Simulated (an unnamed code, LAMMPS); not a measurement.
## Liquid dimethyl carbonate at 320 K (168 atoms): a reference run and its variants

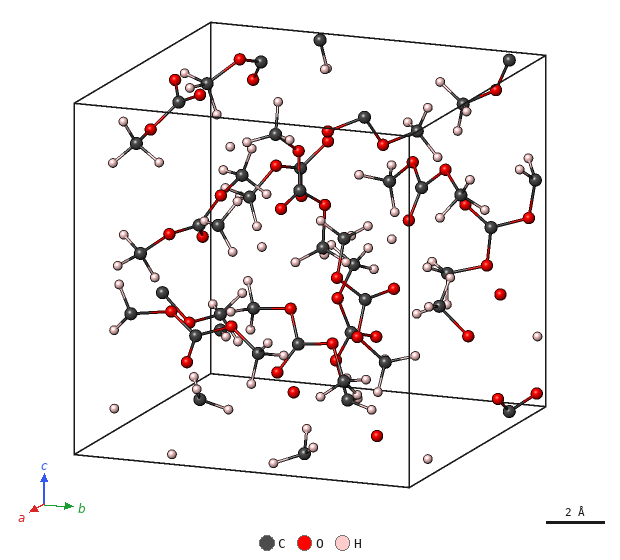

The cell (carbon dark grey, oxygen red, hydrogen pink). Bonds to atoms that aren't drawn are left out. Some periodic images of atoms are drawn too.

Density of this cell: 1.07 g/cm³. The cell holds 168 atoms: 42 C, 42 O and 84 H. Its edges and angles: a = 12.508 Å, b = 12.508 Å, c = 12.508 Å, α = 90.0°, β = 90.0°, γ = 90.0°. 14 dimethyl carbonate placed at random, at 1.07 g/cm³; overlaps pushed apart, then 10 ps at 470 K with MMFF94 bonds, angles, torsions, charges and radii (Halgren, J. Comput. Chem. 17, 490 (1996)) in harmonic and 12-6 forms. Snapshot after 20 ps at 320 K and fixed volume.

Geometry: as built.

Reference run: Kohn-Sham DFT, PBE+D4, PAW (set soft_2), plane waves (unnamed code), cutoff 420 eV, Γ point, fixed occupations.

```
r.m.s. force component                           : 0.8799 eV/Å
pressure                                         : 0.432 GPa
gap (highest filled to lowest empty level) : 5.211 eV
SCF cycles                                       : 10
time                                             : 37 s on 4 threads of Arm Neoverse V2, shared host
```

Q: Estimate how much each variant changes the results, and its time and memory.
- functional HSE06+D4
- cutoff 300 eV
- functional r2SCAN+D4 (500 eV)
- k-mesh 2×2×2

Each row is set against the plane-wave reference (Kohn-Sham DFT, PBE+D4, PAW (set soft_2), plane waves; r.m.s. force component 0.880 eV/Å). Energies are set beside the reference only for runs with its functional, potentials and electron count. The program adds a Pulay correction for the finite basis to its stress, so pressure follows the cutoff otherwise than in a code without one. Times are for 4 threads of Arm Neoverse V2, shared host. The reference's time includes grids, which some other runs skip.

```tsv
run	Δ force, r.m.s. (meV/Å)	share of r.m.s. force (%)	Δ energy (meV/atom)	Δ pressure (GPa)	Δ gap (eV)	cycles	time	host memory (GiB)
reference	-	-	-	-	-	10	37 s	2.5
functional HSE06+D4	338	38.4	-	-2.89	1.78	18	9.4 min	6.3
cutoff 300 eV	120	13.7	169	1.04	-0.0131	11	25 s	1.6
functional r2SCAN+D4 (500 eV)	208	23.6	-	-1.92	0.635	11	83 s	5.3
k-mesh 2×2×2	0.371	0.0422	-0.102	-3.0e-4	-2.0e-4	10	5.6 min	6.5
```

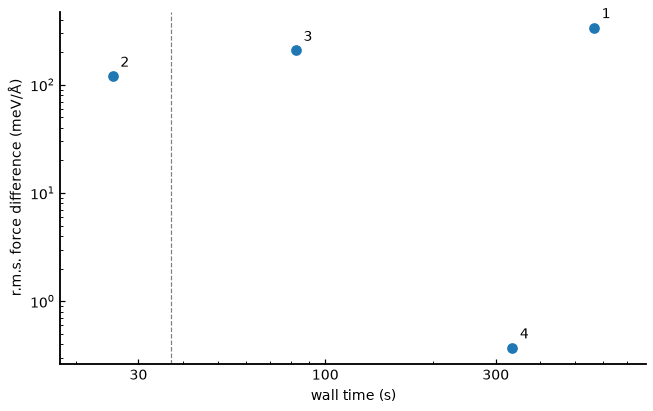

Force difference from the reference against wall time; the dashed line marks the reference's time. Points: 1 functional HSE06+D4; 2 cutoff 300 eV; 3 functional r2SCAN+D4 (500 eV); 4 k-mesh 2×2×2.

Among the changes of functional, dispersion, potentials or spin set against this reference, functional HSE06+D4 moves the forces most, by 338 meV/Å r.m.s. (38 %). Among numerical settings the force difference runs from 0.37 meV/Å (k-mesh 2×2×2) to 120 meV/Å (cutoff 300 eV). The gap changes by +1.78 eV with HSE06 (besides, the parameters of the dispersion term change with the functional). 

[Logs are printed without paths, hosts, clocks, repeated set-up lines and the standing remarks that a program may print on its own settings, such as how far it seeks lower states.]

[Hosts, paths, dates, database ids (printed as entryN), source tags and the programs' standing remarks are cut or masked in the printed files.]

[The MMFF94 radii named for the starting cell were scaled by 0.96; in molecules described by MMFF94, hydrogen bound to N, O or S took a small fixed 12-6 site in their place.]
